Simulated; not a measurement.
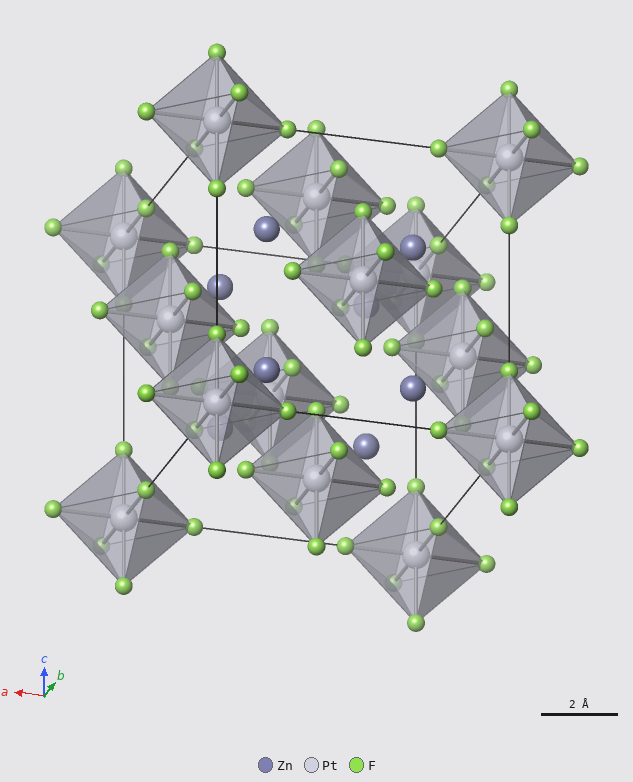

Fig. 1: The structure as given in the input (polyhedral view of the cell 4 times as large as that of the calculation, set on its symmetry axes, seen at an oblique angle; polyhedra are completed across the faces of the cell).

**Run report: Zn2PtF6, single-point calculation**

System: Zn2PtF6 (Fm-3m, 9 atoms in the cell).
Method: DFT, PBE, plane waves, PAW, no spin polarisation.

The structure was made by a generator, so it may or may not be a known phase.

**Input**
```yaml
crystal:
  lattice:
    - [0.0, 4.0584442073, 4.0584442073]
    - [4.0584442073, 0.0, 4.0584442073]
    - [4.0584442073, 4.0584442073, 0.0]
  atoms:
    - { symbol: Zn, position: [0.25, 0.25, 0.25] }
    - { symbol: Zn, position: [0.75, 0.75, 0.75] }
    - { symbol: Pt, position: [0.0, 0.0, 0.0] }
    - { symbol: F, position: [0.2410199961, 0.7589800039, 0.2410199961] }
    - { symbol: F, position: [0.2410199961, 0.7589800039, 0.7589800039] }
    - { symbol: F, position: [0.7589800039, 0.7589800039, 0.2410199961] }
    - { symbol: F, position: [0.7589800039, 0.2410199961, 0.2410199961] }
    - { symbol: F, position: [0.2410199961, 0.2410199961, 0.7589800039] }
    - { symbol: F, position: [0.7589800039, 0.2410199961, 0.7589800039] }
basis:
  ecutwfc: 420
kpoints:
  mp_grid: { grid: [4, 4, 4] }
hamiltonian:
  xc: pbe
scf:
  occupations: { method: gaussian, width: 0.1 }
output:
  forces: true
  eigenvalues: true
  stress: true
```

Machine: 1 thread of Arm Neoverse V2, 24 GiB of memory available, shared host.

Launched with:
```bash
dft run input.yaml --threads 1 --pin off --max-ram 2048MiB --backend cpu --events-out ev --progress --plain --runs-dir out
```

**Output**
```
Engine: dft, aarch64-unknown-linux-gnu
Pseudopotentials: kind: paw
Pseudopotential: Zn, paw, valence charge 12, recommended cutoff 420 eV (normal), Zn.paw
Pseudopotential: Pt, paw, valence charge 18, recommended cutoff 420 eV (normal), Pt.paw
Pseudopotential: F, paw, valence charge 7, recommended cutoff 420 eV (normal), F.paw
Functional definition: PBE
  parameter kappa = 0.804
  parameter beta = 0.06672455060314922
  exchange = pbe_x(kappa = kappa, mu = beta*pi^2/3)
  correlation = pbe_c(beta = beta)
Crystal: 9 atoms, lattice volume = 133.693 Å³
Basis set: ecut = 420 eV, 2637 PW (Γ), exchange–correlation on 80×80×80 points (8 copies of the dense FFT grid, shifted against one another)
Bands: 51, of which v1, the nominal top of the filled ones, is band 42 counted from 1 (41 counted from 0)
Symmetry: 48 space group operations
Space group: Fm-3m (ITA 225), of the structure as read, at distance tolerance 5.1e-5 Å
k-points: 8 of 64
Non-local potential: Zn, projectors of the file, l = 0: 2, l = 1: 2, l = 2: 3, l = 3: 1
Non-local potential: Pt, projectors of the file, l = 0: 3, l = 1: 2, l = 2: 2, l = 3: 1
Non-local potential: F, projectors of the file, l = 0: 2, l = 1: 2, l = 2: 1
PAW form: soft (Blöchl's): semilocal exchange-correlation on the pseudo side does not see the compensation charge
PAW one-centre angular grid: Zn, 590 points (default); XC on 64 Gauss nodes
PAW one-centre angular grid: Pt, 590 points (default); XC on 64 Gauss nodes
PAW one-centre angular grid: F, 110 points (default); XC on 64 Gauss nodes
Initial density: superposition of atomic densities (neutral atoms: chi_scale 0, normalization atom), corrected by the library's trained network
Initial wavefunctions: pseudopotential atomic-orbital guess
Functional: x = pbe(κ = 0.804, μ = 0.2195149727645171), c = pbe(β = 0.06672455060314922)
SCF iter   1: F=—  HF=-24004.729978 eV  |F-HF|=—  |Δ(HF+E_count)|=         —  Δρ=3.75e-3  dr2=1.14e-2  ethr=1.77e-3  ⟨swp⟩=5.4  Hψ=1477  notcnv=0  defer=13
preconditioner: auto → LDOS  [insulator: Δε(μ)=0.120 eV  Ē_g=12.451 eV  σ=0.100 eV  W_gap=0.57  n_scr=26 (ndim 8)  ℏωp=28.0 eV  f_vac=0.070  D(μ)=4.10/eV (n_scr^D=26)  ε∞_Penn≈6.1  β→1.0]
SCF iter   2: F=—  HF=-24004.737249 eV  |F-HF|=—  |Δ(HF+E_count)|=   7.27e-3  Δρ=3.93e-3  dr2=2.78e-2  ethr=1.36e-5  ⟨swp⟩=2.0  Hψ=832  notcnv=0  defer=13
SCF iter   3: F=—  HF=-24004.731477 eV  |F-HF|=—  |Δ(HF+E_count)|=   5.77e-3  Δρ=1.34e-3  dr2=2.28e-3  ethr=1.36e-5  ⟨swp⟩=2.0  Hψ=746  notcnv=0  defer=13
SCF iter   4: F=—  HF=-24004.731031 eV  |F-HF|=—  |Δ(HF+E_count)|=   4.47e-4  Δρ=1.76e-4  dr2=3.83e-5  ethr=2.71e-6  ⟨swp⟩=2.0  Hψ=614  notcnv=0  defer=6
automatic band count: iteration 4 solves 50 bands in place of 51: the levels show a gap, and the empty bands left out lie too high to hold charge; the band table lists the bands solved (type scf.n_extra_bands for more)
SCF iter   5: F=—  HF=-24004.731005 eV  |F-HF|=—  |Δ(HF+E_count)|=   2.52e-5  Δρ=9.24e-5  dr2=8.05e-6  ethr=4.56e-8  ⟨swp⟩=2.0  Hψ=643  notcnv=0  defer=6
SCF iter   6: F=—  HF=-24004.731003 eV  |F-HF|=—  |Δ(HF+E_count)|=   2.16e-6  Δρ=3.05e-5  dr2=7.58e-7  ethr=9.59e-9  ⟨swp⟩=2.0  Hψ=622  notcnv=0  defer=6
SCF iter   7: F=—  HF=-24004.731003 eV  |F-HF|=—  |Δ(HF+E_count)|=   3.70e-8  Δρ=9.14e-6  dr2=1.20e-7  ethr=9.02e-10  ⟨swp⟩=2.0  Hψ=604  notcnv=0  defer=6
SCF iter   8: F=-24004.731003 eV  HF=-24004.731003 eV  |F-HF|=8.12e-9  |Δ(HF+E_count)|=   1.83e-8  Δρ=2.61e-6  dr2=1.32e-8  ethr=1.19e-10  ⟨swp⟩=7.5  Hψ=1306  notcnv=0
SCF 1 converged in 8 iterations: F = -24004.731003 eV  dr2 = 1.32e-8
  greatest PAW one-centre occupation: 1.000 electrons in one spin orbital (limit 2), on the Pt atom at site 2 (counted from 0), in its partial waves of l = 0
```

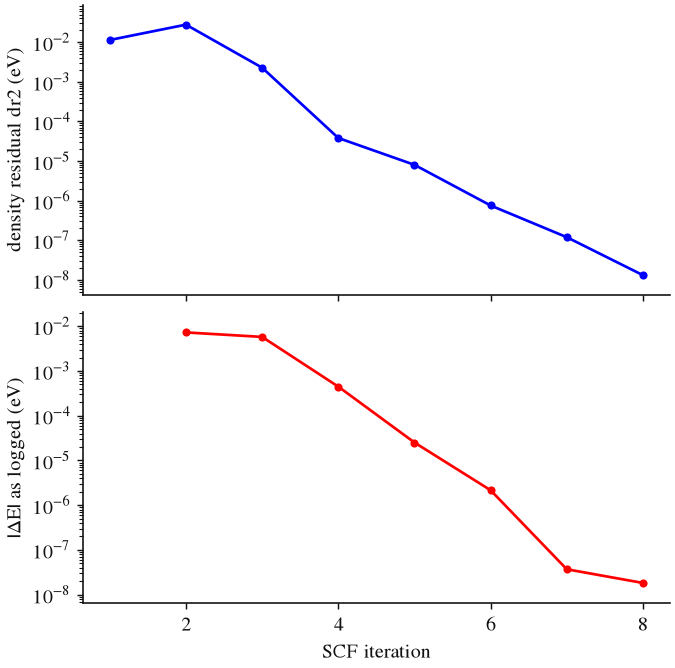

Fig. 2: Convergence of the self-consistent field: density residual dr2 and size of the energy change against the SCF iteration. The residual comes down, with one marked jump up, by a factor of about 2.5, at step 2.

```
SCF converged after 8 iterations
Free energy (F): -24004.731003 eV
Harris-Foulkes:  -24004.731003 eV  (|F-HF|=8.12e-9)
Internal energy: -24004.710963 eV  (E = F + TS)
E sigma→0 (E₀):  -24004.720983 eV
Entropy (-TS):   -0.020040 eV (-2.227 meV/atom)
Fermi energy:    5.427290 eV
--- Per-component energies (eV) ---
  E_band       = -700.353080
  E_kinetic    = 2120.097889
  E_local      = -10205.336486  (includes V_loc(G=0)·N_el)
  E_nonlocal   = 1875.820606
  E_hartree    = 4000.585891
  E_xc         = -1003.298467
  E_vxc        = -1004.477866  (∫ρ·V_xc dr)
  E_paw        = -14317.039772  (= ΣΔE_a)
  E_vpaw       = -1487.643248  (= ΣTr[D̂ρ^β])
  E_aug_tail   = 0.011692  (compensation charges beyond the density's cutoff)
  E_ewald      = -6475.552316
  E_smearing   = -0.020040  (= −TS)
  E_closure    = 0.000000  (closes the sum)
  Σ components = -24004.731003   (vs F -24004.731003, Δ=0.00e0)
--- Forces (eV/Å), atoms counted from 1 ---
  atom   1  Zn     0.00000000     0.00000000    -0.00000000
  atom   2  Zn     0.00000000     0.00000000     0.00000000
  atom   3  Pt     0.00000000     0.00000000     0.00000000
  atom   4  F     -0.00000000    -0.00012240    -0.00000000
  atom   5  F      0.00012240    -0.00000000     0.00000000
  atom   6  F      0.00000000     0.00000000     0.00012240
  atom   7  F     -0.00012240     0.00000000     0.00000000
  atom   8  F      0.00000000    -0.00000000    -0.00012240
  atom   9  F      0.00000000     0.00012240    -0.00000000
  max |Σ_I F_I| component: 4.94e-18 eV/Å
--- Stress (GPa, compression-positive) ---
        0.005866       0.000000      -0.000000
       -0.000000       0.005866       0.000000
       -0.000000       0.000000       0.005866
  P = ⅓ Tr σ = 0.0059 GPa (0.059 kbar)
--- Band table (eV; the first three rows and the last of 8) ---
  k-point 0: bands = ["-95.2529", "-49.4311", "-49.4311", "-49.4311", "-18.6963", "-18.2000", "-18.2000", "-18.0414", "-18.0414", "-18.0414", "-2.2524", "-2.2524", "-2.2028", "-1.7341", "-1.7341", "-1.7341", "-0.9588", "-0.9588", "-0.9310", "-0.9310", "-0.9310", "-0.9034", "-0.9034", "-0.9034", "-0.8906", "-0.8906", "-0.4897", "-0.4897", "-0.4897", "1.0432", "1.0432", "1.0432", "1.0945", "1.0945", "1.0945", "1.6204", "1.6204", "1.6204", "3.1777", "3.1777", "3.1777", "3.4457", "5.0877", "6.7385", "6.7385", "11.5319", "11.5319", "11.5319", "12.6603", "13.0425"]
  k-point 1: bands = ["-95.2529", "-49.4312", "-49.4312", "-49.4312", "-18.6488", "-18.2239", "-18.2239", "-18.0940", "-18.0167", "-18.0167", "-2.3438", "-2.3438", "-2.0593", "-1.7368", "-1.6655", "-1.6655", "-1.0345", "-0.9788", "-0.9788", "-0.9492", "-0.9492", "-0.9166", "-0.9166", "-0.8711", "-0.8610", "-0.8610", "-0.4762", "-0.2570", "-0.2570", "0.5370", "0.8462", "0.8462", "1.1090", "1.1254", "1.1254", "1.5177", "1.5177", "1.5480", "3.1188", "3.3090", "3.3090", "4.2348", "5.3952", "6.6586", "6.6586", "10.7309", "11.4131", "11.4131", "11.5874", "12.2806"]
  k-point 2: bands = ["-95.2528", "-49.4312", "-49.4312", "-49.4311", "-18.5902", "-18.2432", "-18.2432", "-18.1578", "-17.9967", "-17.9967", "-2.4245", "-2.4245", "-1.9936", "-1.5900", "-1.5900", "-1.5759", "-1.1473", "-1.0132", "-1.0132", "-0.9444", "-0.9444", "-0.9233", "-0.9233", "-0.8238", "-0.8190", "-0.8190", "-0.4975", "-0.0491", "-0.0491", "0.0465", "0.6591", "0.6591", "1.2093", "1.2093", "1.2108", "1.3487", "1.3487", "1.4404", "3.0605", "3.4231", "3.4231", "5.3354", "5.3571", "6.5813", "6.5813", "10.2829", "10.6414", "11.4615", "11.4615", "11.6262"]
  k-point 7: bands = ["-95.2528", "-49.4312", "-49.4312", "-49.4312", "-18.5571", "-18.3112", "-18.2241", "-18.0540", "-18.0540", "-18.0296", "-2.6148", "-2.3797", "-1.7549", "-1.7549", "-1.6907", "-1.4702", "-1.0613", "-1.0613", "-1.0382", "-0.9606", "-0.9392", "-0.9392", "-0.9241", "-0.8590", "-0.8590", "-0.7008", "-0.0669", "-0.0669", "-0.0615", "0.3791", "0.3791", "0.8185", "0.8553", "0.9581", "0.9581", "1.1284", "1.4425", "1.4425", "3.3444", "3.3444", "3.6214", "5.7038", "5.7038", "6.3092", "6.6289", "9.2416", "9.7970", "11.3010", "11.3010", "12.4246"]
```

**Summary**

| quantity | value |
| --- | --- |
| outcome | converged |
| space group (tolerance 0.01 Å) | Fm-3m (225) |
| electrons treated | 84 |
| free energy | −24004.7310 eV |
| Fermi energy | 5.427 eV |
| gap on the k-point mesh | none (metallic) |
| pressure | 0.01 GPa |
| largest force (length of the vector) | under 0.001 eV/Å |
| wall time | 3 s |
| peak memory | 0.38 GiB |

Settings chosen away from the usual ones: kpoints.mp_grid.grid set to [4, 4, 4] (from [8, 8, 8]). These settings are looser than, or depart from, a standard set-up, so the numbers are not reference values for this system. Spin–orbit coupling is left out, which matters for Pt.
